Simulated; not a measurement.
# Optical spectrum of CdSe (Cadmoselite), level by level

Settings are changed, step by step, from a base run on CdSe (Cadmoselite). The cell comes from an older database entry, whose edges can differ from later determinations, mostly by under a per cent.

Program: an electronic-structure code. Level of theory: DFT, PBE, plane-wave PAW, default files, scalar-relativistic, independent-particle optical response without local fields. Results are calculated unless marked as measured.

The database entry behind the starting cell differs from later determinations by our own check (inner coordinate of an old entry), so it need not match the best structure at ambient conditions.

## 1. Starting point

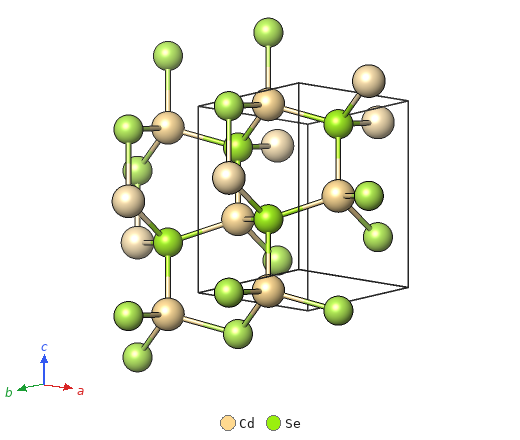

The starting structure, seen from a free direction (cadmium orange, selenium green). 1×2×1 cells are drawn. Some periodic images of atoms are drawn too.

Structure file:

```cif
data_structure
_symmetry_space_group_name_H-M 'P6_3mc'
_symmetry_Int_Tables_number 186
_cell_length_a 4.3000
_cell_length_b 4.3000
_cell_length_c 7.0200
_cell_angle_alpha 90.000
_cell_angle_beta 90.000
_cell_angle_gamma 120.000
_cell_volume 112.41
loop_
_atom_site_label
_atom_site_type_symbol
_atom_site_symmetry_multiplicity
_atom_site_Wyckoff_symbol
_atom_site_fract_x
_atom_site_fract_y
_atom_site_fract_z
_atom_site_occupancy
Cd1 Cd 2 b 0.66667 0.33333 0.50000 1
Se1 Se 2 b 0.66667 0.33333 0.88500 1
```

## 2. Spectrum

The spectrum is a sum over vertical transitions between filled and empty bands at the fixed density, so many empty bands are needed.

The input, input.yaml:

```yaml
crystal:
  lattice:
    - [4.3, 0.0, 0.0]
    - [-2.15, 3.7239092363, 0.0]
    - [0.0, 0.0, 7.02]
  atoms:
    - { symbol: Cd, position: [0.6666666667, 0.3333333333, 0.5] }
    - { symbol: Cd, position: [0.3333333333, 0.6666666667, 0.0] }
    - { symbol: Se, position: [0.6666666667, 0.3333333333, 0.885] }
    - { symbol: Se, position: [0.3333333333, 0.6666666667, 0.385] }
kpoints:
  mp_grid: { grid: [6, 6, 3] }
scf:
  occupations: { method: fixed }
hamiltonian:
  xc: pbe
  pseudopotentials: { kind: paw }
output:
  optics:
    e_range: [0, 22]
    de: 0.05
    sigma: 0.1
    nscf_kmesh: { grid: [9, 9, 5] }
    bands: { spectra_wanted_up_to: 22 }
```

Command:

```console
dft run input.yaml --threads 4 --pin off --max-ram 8192MiB --backend cpu --events-out ev --progress --plain --runs-dir out
```

Numbers of over 12 decimals in the logs are rounded to 6 here.

The program printed:

```text
[...]
Crystal: 4 atoms, lattice volume = 112.410 Å³
Basis set: ecut = 420 eV, 2189 PW (Γ)
Bands: 44, of which v1, the nominal top of the filled ones, is band 36 counted from 1 (35 counted from 0)
[...]
Space group: P63mc (ITA 186), of the structure as read, at distance tolerance 4.8e-5 Å
k-points: 14 of 108 (time reversal used)
[...]
preconditioner: auto → Resta (q_TF=auto, 2.533 Å⁻¹)  ε∞=4.0  [insulator: Δε(μ)=0.690 eV  Ē_g=12.155 eV  n_scr=34 (ndim 8)  ℏωp=21.0 eV  f_vac=0.201  ε∞_Penn≈4.0]
[...]
SCF 1 converged in 10 iterations: F = -27449.505568 eV  dr2 = 3.77e-12
[...]
SCF converged after 10 iterations
Free energy (F): -27449.505568 eV
[...]
Fermi energy:    7.478893 eV
[...]
(head of the table of spectra)
# eps_inf(xx yy zz) = 7.857578 7.857578 7.827343
# eps_inf_bands = all
# eps_inf_summed_bands(xx yy zz) = 7.784095 7.784095 7.753007
# eps_inf_completed(xx yy zz) = 7.857578 7.857578 7.827343
# k_sum = mesh_cells
# eps2_relative_error = 0.0005
# eps_inf_relative_error = 0.0037
# f_sum_n_eff(xx yy zz) = 31.552802 31.552802 31.450221 of n_electrons = 72.000000
# f_sum_n_eff_momentum_only(xx yy zz) = 21.934529 21.934529 21.868552
# n_bands = 96
# n_bands_set_by = photon_energy
# valid_up_to_ev = 33.461271
# evaluated_top_ev = 137.300000
# all_electron_strengths = true
# band_completion = completed
# lanczos_steps = 6
# wanted_up_to_ev = 22.000000
# change_inside_cells = 0.0004 (estimated)
```

The job ended after 78 s (4 threads of Intel Xeon 6975P-C (Granite Rapids), shared host; peak memory 1.7 GiB).

Read-outs, printed or worked out from the files:

```
electronic dielectric constant ε∞, mean over x, y and z (by symmetry where fewer were run)                                                          : 7.847
absorption onset, first axis (α over 10⁴ cm⁻¹, or the direct gap if that lies higher)                                                               : 0.7703 eV
main peak of Im epsilon, first axis                                                                                                                 : 6.228 eV
centre of weight of the strongest loss peak in the window                                                                                           : 14.82 eV
photocurrent from vertical transitions in a film 500 nm thick on a perfect mirror (two passes), AM1.5G, no front reflection, all carriers collected : 56.26 mA/cm²
least direct gap on the mesh                                                                                                                        : 0.7017 eV
bands summed                                                                                                                                        : 96
spectra valid up to                                                                                                                                 : 33.46 eV
program's estimate of the k-sum error in Im epsilon                                                                                                 : 0.05 %
electrons in the f-sum                                                                                                                              : 31.55
```

The Im ε has structure finer than the step of the table below, so its rows give means over 1 eV, whole bins alone (the curve runs from 0 to 22 eV). Peaks (eV: height): E ∥ x or y 5.1: 9.27, 6.2: 11.0; E ∥ z 3.9: 11.1, 6.2: 13.4, 7.5: 7.02.

The Im ε by photon energy; means over each step:

```
photon energy (eV)  E ∥ x or y  E ∥ z
                 1        1.15   1.20
                 2        1.97   2.12
                 3        4.05   3.08
                 4        7.38   9.23
                 5        7.45   6.08
                 6        7.86   8.19
                 7        6.89   5.89
                 8        3.96   4.08
                 9        2.34   2.46
                10        1.45   1.54
                11        1.42   1.25
                12       0.791  0.839
                13       0.826  0.835
                14       0.843  0.916
                15       0.703  0.694
                16       0.538  0.560
                17       0.525  0.482
                18       0.421  0.390
                19       0.459  0.458
                20       0.467  0.532
                21       0.440  0.493
```

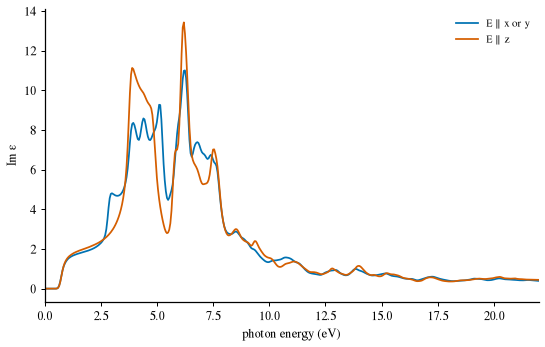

Im ε, plotted against photon energy.

## 3. Sum at the mesh points, 9×9×5

Without k·p interpolation the sum runs over the mesh points alone, as most programs do it; it is cheaper and noisier.

input.yaml, as its differences from that of step 2:

```diff
@@ -23,2 +23,3 @@
     nscf_kmesh: { grid: [9, 9, 5] }
+    kdotp_interpolation: "off"
     bands: { spectra_wanted_up_to: 22 }
```

The program printed:

```text
[...]
Crystal: 4 atoms, lattice volume = 112.410 Å³
Basis set: ecut = 420 eV, 2189 PW (Γ)
Bands: 44, of which v1, the nominal top of the filled ones, is band 36 counted from 1 (35 counted from 0)
[...]
k-points: 14 of 108 (time reversal used)
[...]
SCF 1 converged in 10 iterations: F = -27449.505568 eV  dr2 = 3.77e-12
[...]
SCF converged after 10 iterations
Free energy (F): -27449.505568 eV
[...]
Fermi energy:    7.478893 eV
[...]
(head of the table of spectra)
# eps_inf(xx yy zz) = 9.094212 9.094212 9.087824
# eps_inf_bands = all
# eps_inf_summed_bands(xx yy zz) = 9.020730 9.020730 9.013488
# eps_inf_completed(xx yy zz) = 9.094212 9.094212 9.087824
# k_sum = mesh_points (output.optics.kdotp_interpolation: off)
# eps_inf_relative_error = 0.2086
# f_sum_n_eff(xx yy zz) = 31.538175 31.538175 31.416973 of n_electrons = 72.000000
# f_sum_n_eff_momentum_only(xx yy zz) = 21.993516 21.993516 21.921746
# n_bands = 96
# n_bands_set_by = photon_energy
# valid_up_to_ev = 33.744579
# evaluated_top_ev = 137.050000
# all_electron_strengths = true
# band_completion = completed
# lanczos_steps = 6
# wanted_up_to_ev = 22.000000
```

Run time: 18 s. Hardware: 4 threads; peak memory 0.79 GiB; 67 s of CPU time.

Numbers from this step:

| Item | Value |
| --- | --- |
| electronic dielectric constant ε∞, mean over x, y and z (by symmetry where fewer were run) | 9.092 |
| centre of weight of the strongest loss peak in the window | 14.81 eV |
| spectra valid up to | 33.74 eV |
| electrons in the f-sum | 31.54 |

The sum runs over mesh points 0.19 Å⁻¹ apart with no interpolation, so peaks are partly noise of the mesh and static values carry its error.

The Im ε, E ∥ x or y has structure finer than the step of the table below, so its rows give means over 2 eV, whole bins alone (the curve runs from 0 to 22 eV). Peaks (eV: height): base run 5.1: 9.27, 6.2: 11.0; sum at the mesh points, 9×9×5 0.7: 10.3, 3.5: 9.54, 3.9: 9.76, 4.5: 13.2, 5.1: 9.58, 5.8: 10.3, 6.2: 11.9.

The runs together, line E ∥ x or y. Im ε, E ∥ x or y against photon energy; means over each step:

```
photon energy (eV)  base run  sum at the mesh points, 9×9×5
                 2      2.23                           2.18
                 4      6.83                           6.77
                 6      7.48                           7.52
                 8      4.31                           4.22
                10      1.62                           1.64
                12     0.944                          0.931
                14     0.782                          0.793
                16     0.567                          0.563
                18     0.462                          0.462
                20     0.470                          0.471
```

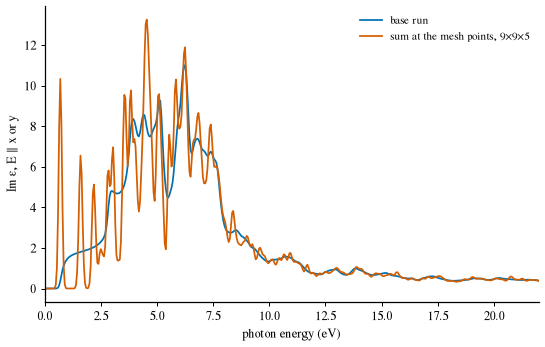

Im ε, E ∥ x or y, plotted against photon energy.

ε∞ goes from 7.85 to 9.09, the least direct gap stays at 0.702 eV and the centre of weight of the strongest loss peak stays at 14.8 eV, in 23 % of the base run's time.

## 4. Norm-conserving files

The geometry of step 2 again, with the potentials and the cutoff changed.

Another family of potentials for the same physics.

This step: DFT, PBE, plane waves, norm-conserving files, scalar-relativistic, independent-particle optical response without local fields.

input.yaml, as its differences from that of step 3:

```diff
@@ -16,3 +16,3 @@
   xc: pbe
-  pseudopotentials: { kind: paw }
+  pseudopotentials: { kind: nc }
 output:
@@ -23,3 +23,2 @@
     nscf_kmesh: { grid: [9, 9, 5] }
-    kdotp_interpolation: "off"
     bands: { spectra_wanted_up_to: 22 }
```

The cutoff isn't typed and follows the default for these files.

The program printed:

```text
[...]
Crystal: 4 atoms, lattice volume = 112.410 Å³
Basis set: ecut = 1170.089609 eV, 10173 PW (Γ)
Bands: 44, of which v1, the nominal top of the filled ones, is band 36 counted from 1 (35 counted from 0)
[...]
k-points: 14 of 108 (time reversal used)
[...]
SCF 1 converged in 8 iterations: F = -16134.856968 eV  dr2 = 2.57e-8
[...]
SCF converged after 8 iterations
Free energy (F): -16134.856968 eV
[...]
Fermi energy:    7.780311 eV
[...]
(head of the table of spectra)
# eps_inf(xx yy zz) = 7.836179 7.836179 7.806378
# eps_inf_bands = all
# eps_inf_summed_bands(xx yy zz) = 7.752258 7.752258 7.722331
# eps_inf_completed(xx yy zz) = 7.836179 7.836179 7.806378
# k_sum = mesh_cells
# eps2_relative_error = 0.0007
# eps_inf_relative_error = 0.0038
# f_sum_n_eff(xx yy zz) = 34.249990 34.249990 34.216308 of n_electrons = 72.000000
# f_sum_n_eff_momentum_only(xx yy zz) = 33.884353 33.884353 33.839571
# n_bands = 99
# n_bands_set_by = photon_energy
# valid_up_to_ev = 34.373978
# evaluated_top_ev = 138.600000
# band_completion = completed
# lanczos_steps = 10
# wanted_up_to_ev = 22.000000
# change_inside_cells = 0.0004 (estimated)
```

Wall time 2.5 min (4 threads); peak memory 2.5 GiB.

Read-outs, printed or worked out from the files:

```
electronic dielectric constant ε∞, mean over x, y and z (by symmetry where fewer were run)                                                          : 7.826
absorption onset, first axis (α over 10⁴ cm⁻¹, or the direct gap if that lies higher)                                                               : 0.7696 eV
main peak of Im epsilon, first axis                                                                                                                 : 6.230 eV
centre of weight of the strongest loss peak in the window                                                                                           : 14.66 eV
photocurrent from vertical transitions in a film 500 nm thick on a perfect mirror (two passes), AM1.5G, no front reflection, all carriers collected : 56.30 mA/cm²
least direct gap on the mesh                                                                                                                        : 0.7011 eV
bands summed                                                                                                                                        : 99
spectra valid up to                                                                                                                                 : 34.37 eV
program's estimate of the k-sum error in Im epsilon                                                                                                 : 0.07 %
electrons in the f-sum                                                                                                                              : 34.25
```

The Im ε, E ∥ x or y has structure finer than the step of the table below, so its rows give means over 2 eV, whole bins alone (the curve runs from 0 to 22 eV). Peaks (eV: height): base run 5.1: 9.27, 6.2: 11.0; norm-conserving files 5.1: 9.21, 6.2: 10.9.

The runs together, line E ∥ x or y. Table of Im ε, E ∥ x or y by photon energy; means over each step:

```csv
photon energy (eV),base run,norm-conserving files
2,2.23,2.23
4,6.83,6.79
6,7.48,7.41
8,4.31,4.27
10,1.62,1.59
12,0.944,0.929
14,0.782,0.767
16,0.567,0.554
18,0.462,0.449
20,0.470,0.459
```

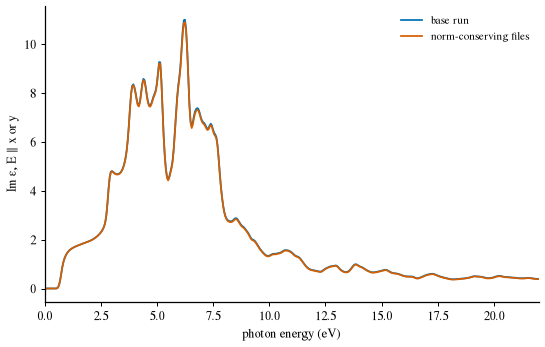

Im ε, E ∥ x or y, plotted against photon energy.

ε∞ goes from 7.85 to 7.83, the least direct gap hardly moves (0.7017 to 0.7011 eV), the onset stays at 0.770 eV and the main peak stays at 6.23 eV, at 1.9 times the base run's time.

## 5. All-electron LAPW

The same functional with all electrons and no frozen core.

This step: DFT, PBE, all-electron LAPW, scalar-relativistic, independent-particle optical response without local fields.

input.yaml, as its differences from that of step 4:

```diff
@@ -16,3 +16,3 @@
   xc: pbe
-  pseudopotentials: { kind: nc }
+  pseudopotentials: { kind: all_electron, lapw: {} }
 output:
```

The program printed:

```text
[...]
Crystal: 4 atoms, lattice volume = 112.410 Å³
Basis set: ecut = 324.369885 eV, 1509 PW (Γ), exchange–correlation at level 2
Bands: 65, of which v1, the nominal top of the filled ones, is band 54 counted from 1 (53 counted from 0)
[...]
k-points: 14 of 108 (time reversal used)
[...]
SCF 1 converged in 14 iterations: F = -436724.655735 eV  dr2 = 2.23e-12
[...]
SCF converged after 14 iterations
Free energy (F): -436724.655735 eV
[...]
Fermi energy:    8.172344 eV
[...]
(head of the table of spectra)
# eps_inf(xx yy zz) = 9.033223 9.033223 9.023876
# eps_inf_bands = summed_not_served
# eps_inf_summed_bands(xx yy zz) = 9.033223 9.033223 9.023876
# eps_inf_relative_error = 0.2077
# f_sum_n_eff(xx yy zz) = 34.931411 34.931411 34.979031 of n_electrons = 108.000000
# n_bands = 124
# n_bands_set_by = photon_energy
# valid_up_to_ev = 36.276765
# evaluated_top_ev = 428.200000
```

Wall time 38 s (4 threads); peak memory 1 GiB.

Read-outs, printed or worked out from the files:

- electronic dielectric constant ε∞, mean over x, y and z (by symmetry where fewer were run): 9.030
- centre of weight of the strongest loss peak in the window: 15.16 eV
- least direct gap on the mesh: 0.7020 eV
- bands summed: 124
- spectra valid up to: 36.28 eV
- electrons in the f-sum: 34.93

The sum runs over mesh points 0.19 Å⁻¹ apart with no interpolation, so peaks are partly noise of the mesh and static values carry its error.

The Im ε, E ∥ x or y has structure finer than the step of the table below, so its rows give means over 1 eV, whole bins alone (the curve runs from 0 to 22 eV). Peaks (eV: height): base run 5.1: 9.27, 6.2: 11.0; all-electron LAPW 0.7: 10.3, 3.5: 9.53, 3.9: 9.77, 4.5: 13.3, 5.1: 9.58, 5.8: 10.3, 6.2: 11.9.

The runs together, line E ∥ x or y. The Im ε, E ∥ x or y by photon energy; means over each step:

```csv
photon energy (eV),base run,all-electron LAPW
1,1.15,1.94
2,1.97,2.42
3,4.05,3.60
4,7.38,7.47
5,7.45,7.21
6,7.86,8.39
7,6.89,6.90
8,3.96,4.10
9,2.34,2.17
10,1.45,1.49
11,1.42,1.41
12,0.791,0.806
13,0.826,0.834
14,0.843,0.833
15,0.703,0.676
16,0.538,0.567
17,0.525,0.501
18,0.421,0.429
19,0.459,0.470
20,0.467,0.443
21,0.440,0.459
```

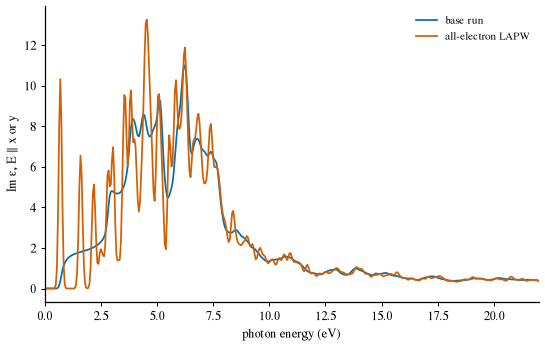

Im ε, E ∥ x or y against photon energy.

ε∞ goes from 7.85 to 9.03, the least direct gap stays at 0.702 eV and the centre of weight of the strongest loss peak goes from 14.8 to 15.2 eV, in 48 % of the base run's time. This run lacks the estimate for the higher bands; the summed bands alone gave 7.77 in the other. Part of this change is the error of a sum at mesh points without interpolation, not the method.

## 6. Runs side by side

Times are for 4 threads of Intel Xeon 6975P-C (Granite Rapids), shared host. Results by setting:

| no. | run | electronic dielectric constant ε∞, mean over x, y and z (by symmetry where fewer were run) | centre of weight of the strongest loss peak in the window (eV) | least direct gap on the mesh (eV) | time | memory (GiB) |
| --- | --- | --- | --- | --- | --- | --- |
| 1 | spectrum | 7.847 | 14.82 | 0.7017 | 78 s | 1.7 |
| 2 | sum at the mesh points, 9×9×5 (k not converged) | 9.092 | 14.81 | 0.7017 | 18 s | 0.79 |
| 3 | norm-conserving files | 7.826 | 14.66 | 0.7011 | 2.5 min | 2.5 |
| 4 | all-electron LAPW (k not converged) | 9.030 | 15.16 | 0.7020 | 38 s | 1.0 |

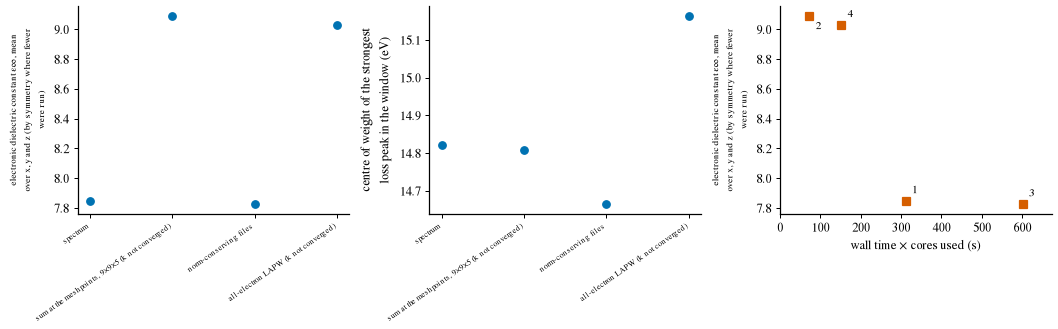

The series as plots; the last panel sets the first result against cost, with the runs numbered as in the table.

## 7. Outcome

```
electronic dielectric constant ε∞, mean over x, y and z (by symmetry where fewer were run) (independent particles)                                  : 7.85
absorption onset, first axis (α over 10⁴ cm⁻¹, or the direct gap if that lies higher)                                                               : 0.770 eV
main peak of Im epsilon, first axis                                                                                                                 : 6.23 eV
centre of weight of the strongest loss peak in the window, first axis                                                                               : 14.8 eV
photocurrent from vertical transitions in a film 500 nm thick on a perfect mirror (two passes), AM1.5G, no front reflection, all carriers collected : 56.3 mA/cm²
```

ε∞ moves most in “all-electron LAPW, against the summed bands alone” (+16 %, partly through the sum over k) and “sum at the mesh points, 9×9×5” (+16 %). It changes by under 1 % in “norm-conserving files”. The absorption coefficient passes 10⁴ cm⁻¹ at 0.77 eV, in the infrared, so it absorbs across the visible. Across the runs of step 6 the electronic dielectric constant ε∞, mean over x, y and z (by symmetry where fewer were run) runs from 7.83 (norm-conserving files) to 9.09 (sum at the mesh points, 9×9×5 (k not converged)), while the wall time spans a factor of 8.2. Excitons and phonon-assisted transitions are missing, and so are local fields; PBE gaps are as a rule too small, which pulls the onset down and ε∞ up. In the base run ε includes the program's bounded estimate of what the bands above those summed add.

[Logs are printed without paths, hosts, clocks, repeated set-up lines and the standing remarks that a program may print on its own settings, such as how far it seeks lower states.]

[Hosts, paths, dates, database ids (printed as entryN), source tags and the programs' standing remarks are cut or masked in the printed files.]
